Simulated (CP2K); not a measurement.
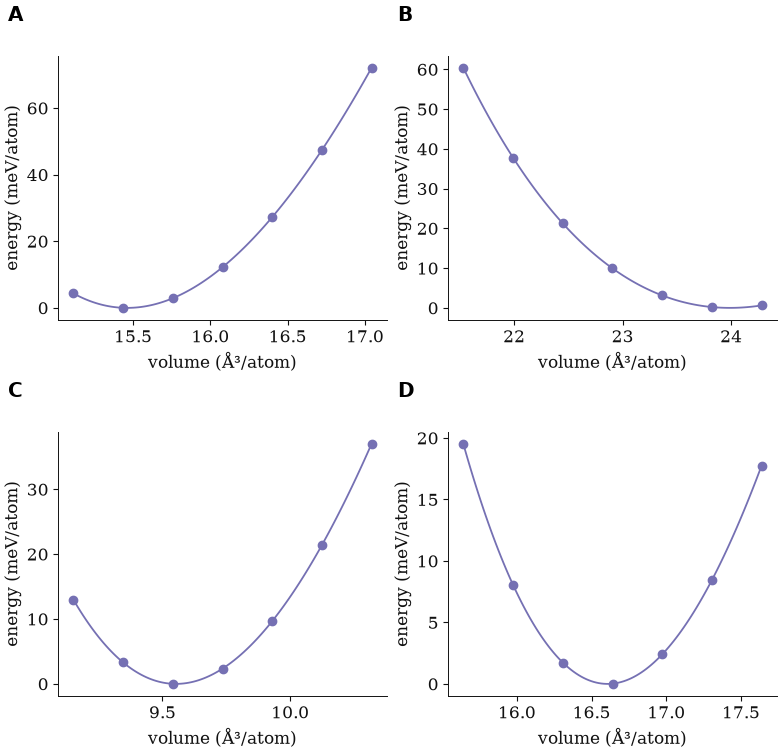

Each panel shows the energy against volume for one of these solids: Al₃Au, I4/mmm (No. 139); GaN, Fm-3m (No. 225); In₂Au, Fm-3m (No. 225); TiPd, Pm-3m (No. 221).

How it was computed, with CP2K 2026.2: DFT in Gaussian orbitals with a plane-wave density, no spin polarisation; energies at scaled volumes of the given cell, shape and fractions fixed, counted from the fit's minimum, third-order Birch-Murnaghan fit. Level: PBEsol.

**Match the panels to the solids.**

A is TiPd (energy from 0.03 meV/atom to 72.12 meV/atom, V0 15.46 Å³/atom, B0 171 GPa); B is In₂Au (energy from 0.15 meV/atom to 60.43 meV/atom, V0 23.99 Å³/atom, B0 57.7 GPa); C is GaN (energy from 0.01 meV/atom to 37.00 meV/atom, V0 9.553 Å³/atom, B0 226 GPa); D is Al₃Au (energy from 0.02 meV/atom to 19.52 meV/atom, V0 16.61 Å³/atom, B0 99.5 GPa).

For Al₃Au, limits of the calculation: spin-orbit coupling left out, heavy elements; shape and atomic fractions are frozen while scaling, which makes layered, chain and framework solids too stiff.

For In₂Au, limits of the calculation: spin-orbit coupling left out, heavy elements.

Timing: 4 timed runs behind this (PBEsol equation of state; inputs of 2 to 4 atoms) took 6.1 to 13 min of wall time each, on 1 to 3 threads of various AMD EPYC, Arm Neoverse and Intel Xeon processors. The hosts were shared, so the times are rough.
